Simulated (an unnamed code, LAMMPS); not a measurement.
# Structural relaxation of a frame of liquid Al2O3 from 2363 K (130 atoms)

How does a frame of liquid Al2O3 from 2363 K (130 atoms) relax, and what do bonds, charges and levels look like afterwards?

Program: the unnamed code. Level of theory: Kohn-Sham DFT, PBE, PAW (set soft_2), plane waves. Results are calculated unless marked as measured.

## Step 1: The starting structure

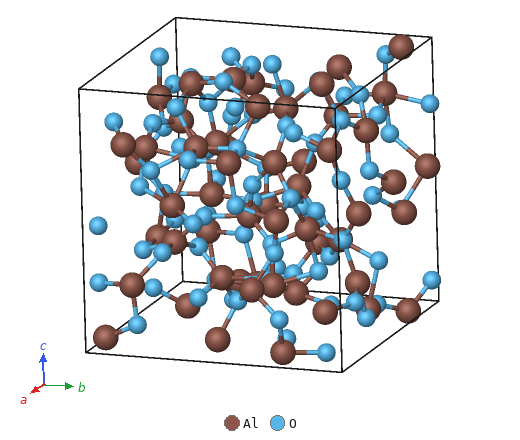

The cell as given, slightly off an axis (aluminium brown, oxygen blue). Bonds to atoms that aren't drawn are left out. Some periodic images of atoms are drawn too.

The cell holds 130 atoms: 52 Al and 78 O. Cell: a = 11.449 Å, b = 11.449 Å, c = 11.449 Å, α = 90.0°, β = 90.0°, γ = 90.0°. 130 atoms (52 Al, 78 O) placed at random at 2.93 g/cm³, melted at 4500 K for 20 ps at fixed volume with the Morse and Coulomb pair potential with partial charges (Pedone, Malavasi, Menziani, Cormack and Segre, J. Phys. Chem. B 110, 11780 (2006)). Snapshot at the end of a hold of 20 ps at 2363 K and fixed volume.

What the set-up can't give: The starting topology of bonds comes from the classical model. The Brillouin zone is sampled at Γ only, in a cell whose shortest periodic width is 11 Å.

## Step 2: How the cell was made

A classical potential supplies the starting structure, since it reaches far longer times than DFT.

This step: classical MD, Morse and Coulomb pair potential with partial charges (Pedone, Malavasi, Menziani, Cormack and Segre, J. Phys. Chem. B 110, 11780 (2006)) (LAMMPS 22 Jul 2025 - Update 4).

Contents of in.lmp:

```
# melt-quench of Al52O78
units metal
atom_style charge
boundary p p p
region box block 0 11.4492 0 11.4492 0 11.4492
create_box 2 box
mass 1 26.9815   # Al
mass 2 15.9990   # O
create_atoms 1 random 52 124112 NULL overlap 1.5 maxtry 2000
create_atoms 2 random 78 124119 NULL overlap 1.5 maxtry 2000
pair_style hybrid/overlay pedone 5.5 coul/long 8.0
pair_coeff * * coul/long
pair_coeff 1 2 pedone 0.361581 1.900442 2.164818 0.9   # Al-O
pair_coeff 2 2 pedone 0.042395 1.379316 3.618701 22   # O-O
set type 1 charge 1.8
set type 2 charge -1.2
kspace_style pppm 1.0e-4
neigh_modify delay 0 every 1 check yes
thermo_style custom step time temp pe press density
thermo_modify norm yes
timestep 0.002
thermo 100
min_style cg
minimize 1e-4 1e-4 200 2000
reset_timestep 0
velocity all create 4500 124113 mom yes dist gaussian
fix lim all nve/limit 0.05
fix lan all langevin 4500 4500 0.2 124114 zero yes
thermo 500
run 1000 post no
unfix lim
unfix lan
thermo 1666
fix md all nvt temp 4500 4500 0.2
run 10000 post no
unfix md
thermo 1666
fix md all nvt temp 4500 2363 0.2
run 5000 post no
unfix md
compute msd all msd com yes
thermo 2500
fix md all nvt temp 2363 2363 0.2
run 10000 post no
print "== T2363: mean square displacement over the hold $(c_msd[4]:%.2f) A^2"
unfix md
uncompute msd
write_dump all custom T2363.dump id type xs ys zs modify sort id
```

Started as:

```bash
> lmp -in in.lmp -log none -nocite
```

Numbers of over 12 decimals in the logs are rounded to 6 here.

The log of the run:

```text
LAMMPS (22 Jul 2025 - Update 4)
Created orthogonal box = (0 0 0) to (11.4492 11.4492 11.4492)
Created 52 atoms
Created 78 atoms
PPPM initialization ...
  G vector (1/distance) = 0.37772161
  grid = 12 12 12
  estimated relative force accuracy = 6.841831e-05
   Step          Time           Temp          PotEng         Press         Density
         0   0              0             -2.6237008      712180.44      2.9330996
        73   0.146          0             -13.419865     -44529.828      2.9330996
Minimization stats:
  Stopping criterion = energy tolerance
[... 18 lines left out ...]
   Step          Time           Temp          PotEng         Press         Density
[... 5 lines left out ...]
   Step          Time           Temp          PotEng         Press         Density
[... 2 lines left out ...]
     20000   40             2196.4609     -13.058073     -63912.187      2.9330996
     22500   45             2136.5274     -13.083156     -34918.309      2.9330996
     25000   50             2410.0954     -13.202536     -68845.306      2.9330996
     26000   52             2366.4756     -13.158178     -51067.221      2.9330996
== T2363: mean square displacement over the hold 30.57 A^2
```

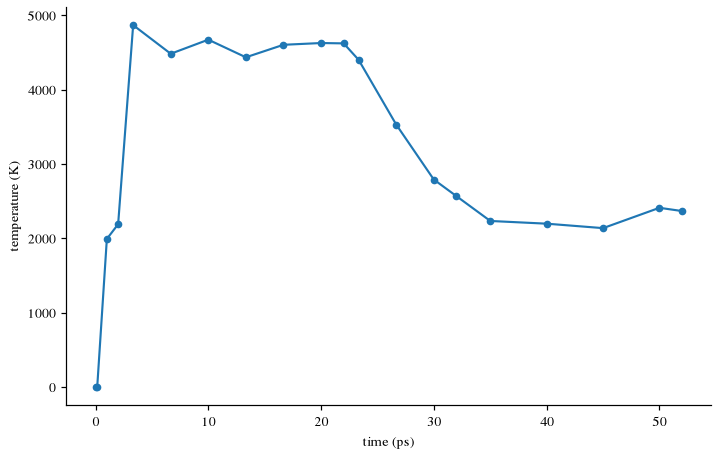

Temperature against time.

## Step 3: Single point at the start

The forces at the start show how far the geometry lies from a minimum of this functional.

Contents of input.yaml:

```yaml
crystal:
  lattice:
    - [11.4492, 0.0, 0.0]
    - [0.0, 11.4492, 0.0]
    - [0.0, 0.0, 11.4492]
  atoms:
    - { symbol: Al, position: [0.6795, 0.82715, 0.99308] }
    - { symbol: Al, position: [0.16152, 0.25099, 0.56662] }
    - { symbol: Al, position: [0.96478, 0.15438, 0.78968] }
    - { symbol: Al, position: [0.66041, 0.74807, 0.43264] }
    - { symbol: Al, position: [0.03246, 0.82185, 0.78269] }
    - { symbol: Al, position: [0.43681, 0.61111, 0.11984] }
    - { symbol: Al, position: [0.70287, 0.9554, 0.25538] }
    - { symbol: Al, position: [0.8119, 0.28074, 0.52835] }
    - { symbol: Al, position: [0.25517, 0.3891, 0.08923] }
    - { symbol: Al, position: [0.66289, 0.60918, 0.20992] }
    - { symbol: Al, position: [0.23003, 0.42395, 0.38703] }
    - { symbol: Al, position: [0.90997, 0.48235, 0.06155] }
    - { symbol: Al, position: [0.54337, 0.94371, 0.78926] }
    - { symbol: Al, position: [0.4358, 0.29199, 0.46949] }
    - { symbol: Al, position: [0.19475, 0.17998, 0.25716] }
    - { symbol: Al, position: [0.01583, 0.49351, 0.49588] }
    - { symbol: Al, position: [0.71696, 0.14497, 0.71134] }
    - { symbol: Al, position: [0.7543, 0.98667, 0.53438] }
    - { symbol: Al, position: [0.23343, 0.62234, 0.2587] }
    - { symbol: Al, position: [0.64338, 0.21996, 0.33972] }
    - { symbol: Al, position: [0.37059, 0.60629, 0.50663] }
    - { symbol: Al, position: [0.1996, 0.00525, 0.75231] }
    - { symbol: Al, position: [0.40907, 0.37704, 0.90382] }
    - { symbol: Al, position: [0.45989, 0.5994, 0.82567] }
    - { symbol: Al, position: [0.98586, 0.57238, 0.75788] }
    - { symbol: Al, position: [0.23072, 0.70775, 0.74281] }
    - { symbol: Al, position: [0.82618, 0.90654, 0.78879] }
    - { symbol: Al, position: [0.6097, 0.50267, 0.45213] }
    - { symbol: Al, position: [0.51008, 0.3517, 0.17831] }
    - { symbol: Al, position: [0.6906, 0.32171, 0.96056] }
    - { symbol: Al, position: [0.24536, 0.96871, 0.40005] }
    - { symbol: Al, position: [0.05457, 0.24378, 0.03217] }
    [... 92 atom lines left out ...]
    - { symbol: O, position: [0.4606, 0.89032, 0.89894] }
    - { symbol: O, position: [0.35222, 0.71322, 0.24356] }
    - { symbol: O, position: [0.24978, 0.38894, 0.91659] }
    - { symbol: O, position: [0.00258, 0.42189, 0.76295] }
    - { symbol: O, position: [0.63002, 0.33366, 0.44175] }
    - { symbol: O, position: [0.71183, 0.32483, 0.68038] }
kpoints:
  mp_grid: { grid: [1, 1, 1] }
hamiltonian:
  xc: pbe
scf:
  occupations: { method: fermi_dirac, width: 0.204 }
output:
  forces: true
  stress: true
  populations: intrinsic
  dos:
    method: { smearing: { sigma: 0.1 } }
    de: 0.1
    projected: { site_lists: { Al: [Al], O: [O] } }
  eigenvalues: true
```

Started as:

```bash
> dft run input.yaml --threads 4 --pin off --max-ram 8192MiB --backend cpu --events-out ev --progress --plain --runs-dir out
```

The log of the run:

```text
band count auto-derived: 460 (N_el = 624.0; filled up to band 312; 442 by the electrons, moments and atoms)
Engine: dft, aarch64-unknown-linux-gnu
Pseudopotentials: kind: paw
Pseudopotential: Al, paw, valence charge 3, recommended cutoff 420 eV (normal), Al.paw
Pseudopotential: O, paw, valence charge 6, recommended cutoff 420 eV (normal), O.paw
[... 5 lines on functional and potentials left out ...]
Crystal: 130 atoms, lattice volume = 1500.809 Å³
Basis set: ecut = 420 eV, 29423 PW (Γ), exchange–correlation on 160×160×160 points (8 copies of the dense FFT grid, shifted against one another)
Bands: 460, of which v1, the nominal top of the filled ones, is band 312 counted from 1 (311 counted from 0)
Symmetry: 1 space group operations
Space group: P1 (ITA 1), of the structure as read, at distance tolerance 1.1e-4 Å
k-points: 1
[... 5 lines on functional and potentials left out ...]
Initial density: superposition of atomic densities (neutral atoms: chi_scale 0, normalization atom), corrected by the library's trained network
Initial wavefunctions: pseudopotential atomic-orbital guess
Functional: x = pbe(κ = 0.804, μ = 0.219515), c = pbe(β = 0.066725)
SCF iter   1: F=—  HF=-72330.036847 eV  |F-HF|=—  |Δ(HF+E_count)|=         —  Δρ=3.35e-3  dr2=2.45e-1  ethr=1.77e-3  ⟨swp⟩=5.0  Hψ=1949  notcnv=0  defer=68
preconditioner: auto → Resta (q_TF=auto, 2.357 Å⁻¹)  ε∞=3.5  [insulator: Δε(μ)=1.565 eV  Ē_g=15.034 eV  σ=0.204 eV  W_gap=0.95  n_scr=340 (ndim 8)  ℏωp=23.9 eV  f_vac=0.048  D(μ)=0.65/eV (n_scr^D=0)  ε∞_Penn≈3.5]
SCF iter   2: F=—  HF=-72330.008724 eV  |F-HF|=—  |Δ(HF+E_count)|=   2.81e-2  Δρ=1.94e-3  dr2=5.60e-2  ethr=3.93e-5  ⟨swp⟩=3.0  Hψ=788  notcnv=0  defer=68
SCF iter   3: F=—  HF=-72330.009682 eV  |F-HF|=—  |Δ(HF+E_count)|=   9.58e-4  Δρ=8.77e-4  dr2=1.83e-2  ethr=8.98e-6  ⟨swp⟩=3.0  Hψ=623  notcnv=0  defer=68
SCF iter   4: F=—  HF=-72330.009715 eV  |F-HF|=—  |Δ(HF+E_count)|=   3.27e-5  Δρ=3.14e-4  dr2=1.54e-3  ethr=2.93e-6  ⟨swp⟩=2.0  Hψ=608  notcnv=0  defer=68
SCF iter   5: F=—  HF=-72330.009895 eV  |F-HF|=—  |Δ(HF+E_count)|=   1.81e-4  Δρ=1.77e-4  dr2=4.45e-4  ethr=2.46e-7  ⟨swp⟩=2.0  Hψ=635  notcnv=0  defer=68
SCF iter   6: F=—  HF=-72330.010005 eV  |F-HF|=—  |Δ(HF+E_count)|=   1.10e-4  Δρ=4.73e-5  dr2=3.69e-5  ethr=7.14e-8  ⟨swp⟩=2.0  Hψ=622  notcnv=0  defer=68
SCF iter   7: F=—  HF=-72330.009377 eV  |F-HF|=—  |Δ(HF+E_count)|=   6.28e-4  Δρ=3.26e-5  dr2=1.58e-5  ethr=5.92e-9  ⟨swp⟩=2.0  Hψ=774  notcnv=0  defer=68
SCF iter   8: F=—  HF=-72330.009382 eV  |F-HF|=—  |Δ(HF+E_count)|=   5.33e-6  Δρ=1.15e-5  dr2=2.23e-6  ethr=2.53e-9  ⟨swp⟩=2.0  Hψ=625  notcnv=0  defer=68
SCF iter   9: F=—  HF=-72330.009384 eV  |F-HF|=—  |Δ(HF+E_count)|=   2.12e-6  Δρ=7.84e-6  dr2=8.73e-7  ethr=3.58e-10  ⟨swp⟩=2.0  Hψ=625  notcnv=0  defer=68
SCF iter  10: F=-72330.009385 eV  HF=-72330.009385 eV  |F-HF|=5.09e-8  |Δ(HF+E_count)|=   7.51e-8  Δρ=2.35e-6  dr2=8.07e-8  ethr=1.60e-11  ⟨swp⟩=19.0  Hψ=2626  notcnv=0
SCF 1 converged in 10 iterations: F = -72330.009385 eV  dr2 = 8.07e-8
  greatest PAW one-centre occupation: 0.876 electrons in one spin orbital (limit 2), on the O atom at site 59 (counted from 0), in its partial waves of l = 0
SCF converged after 10 iterations
Free energy (F): -72330.009385 eV
Harris-Foulkes:  -72330.009385 eV  (|F-HF|=5.09e-8)
Internal energy: -72329.834413 eV  (E = F + TS)
E sigma→0 (E₀):  -72329.921899 eV
Entropy (-TS):   -0.174971 eV (-1.346 meV/atom)
Fermi energy:    6.483818 eV
--- Per-component energies (eV) ---
  E_band       = -1161.263249
  E_kinetic    = 15183.586736
  E_local      = -35467.163139  (includes V_loc(G=0)·N_el)
  E_nonlocal   = 4259.058917
  E_hartree    = 13420.903447
  E_xc         = -7896.654830
  E_vxc        = -8947.333550  (∫ρ·V_xc dr)
  E_paw        = -36682.962608  (= ΣΔE_a)
  E_vpaw       = -3031.403942  (= ΣTr[D̂ρ^β])
  E_aug_tail   = 0.195588  (compensation charges beyond the density's cutoff)
  E_ewald      = -25146.798525
  E_smearing   = -0.174971  (= −TS)
  E_closure    = 0.000000  (closes the sum)
  Σ components = -72330.009385   (vs F -72330.009385, Δ=0.00e0)
--- Forces (eV/Å), atoms counted from 1 ---
  atom   1  Al     0.51913056     2.69912675     0.76927620
  atom   2  Al     0.52494077    -2.81955639    -8.85258366
  atom   3  Al    -0.19374814    -2.34311368    -0.66763152
  atom   4  Al     1.70998084     2.02491193     0.12213816
  atom   5  Al     2.17832146     3.15346848    -0.50130309
  atom   6  Al    -2.18339954     0.89258376     2.44163247
  atom   7  Al    -3.85683539    -0.93068685     0.95083870
  atom   8  Al    -2.20311069    -3.04230081    -0.12783236
  atom   9  Al    -0.68372131     0.51759249     0.66469452
  atom  10  Al     4.81367242     3.77462305     0.64239900
  atom  11  Al    -0.50177236    -0.61821745     2.11458915
  atom  12  Al    -1.79774641    -2.59714089     0.79845893
  atom  13  Al    -0.78931629     2.30683748    -1.88957199
  atom  14  Al     2.07949747    -2.05843895     1.61234185
[...]
atom 129  O     -1.18499718     1.87195248     0.55338803
  atom 130  O      0.34533568    -0.56162118    -0.36994692
  max |Σ_I F_I| component: 2.77e-4 eV/Å
--- Stress (GPa, compression-positive) ---
        1.449386      -1.320746       2.274563
       -1.320737       7.055483       2.135572
        2.274566       2.135570       6.440369
  P = ⅓ Tr σ = 4.9817 GPa (49.817 kbar)
--- Band table (eV) ---
  k-point 0: bands = ["-14.9860", "-14.8646", "-14.7222", "-14.6426", [... 444 levels ...], "15.9517", "15.9838", "16.0407", "16.0897", "16.1161", "16.1350", "16.2002", "16.2510", "16.2686", "16.2801", "16.3306", "16.4012"]
--- intrinsic populations: 130 sites ---
  site symbol       q [e]
     0     Al      1.6940
     1     Al      1.5932
     2     Al      1.6950
[...]
129      O      6.8323
  spilling = -0.000000 (of n_electrons = 624.000000)
```

Wall time 31 s (4 threads of Arm Neoverse V2, shared host); peak memory 2.1 GiB; 2 min of CPU time.

The column dr2 measures how far the density is from self-consistency, as an energy; F and HF (Harris–Foulkes) agree once it is small.

Numbers from this run:

```yaml
free_energy: -72330.0094 eV
free_energy_per_atom: -556.3847 eV/atom
scf_cycles: 10
pressure: 4.982 GPa
r_m_s_force_component: 2.558 eV/Å
longest_force: 13.23 eV/Å
fermi_energy: 6.484 eV
spacing_of_highest_filled_and_lowest_empty_level: 1.442 eV
levels_partly_filled_by_over_2_per_cent: 1
```

The r.m.s. force component of 2.6 eV/Å and the pressure of 5.0 GPa set the starting point.

Neighbours are counted within 2.49 Å (O-Al).

Length of the force by element and coordination:

| element | coordination | atoms | mean length of the force (eV/Å) | spread | least | most |
| --- | --- | --- | --- | --- | --- | --- |
| Al | all | 52 | 4.17 | 2.29 | 1.08 | 13.2 |
| Al | 3 | 1 | 4.91 | 0 | 4.91 | 4.91 |
| Al | 4 | 30 | 4.28 | 2.67 | 1.27 | 13.2 |
| Al | 5 | 16 | 4.13 | 1.85 | 1.08 | 7.51 |
| Al | 6 | 5 | 3.49 | 0.273 | 3.03 | 3.76 |
| O | all | 78 | 3.54 | 2.25 | 0.358 | 12.7 |
| O | 2 | 13 | 4.22 | 2.85 | 0.558 | 9.95 |
| O | 3 | 53 | 3.59 | 2.15 | 0.732 | 12.7 |
| O | 4 | 12 | 2.63 | 1.54 | 0.358 | 5.44 |

(Continued in part 2 of 3.)

[Logs are printed without paths, hosts, clocks, repeated set-up lines and the standing remarks that a program may print on its own settings, such as how far it seeks lower states.]

[Hosts, paths, dates, database ids (printed as entryN), source tags and the programs' standing remarks are cut or masked in the printed files.]
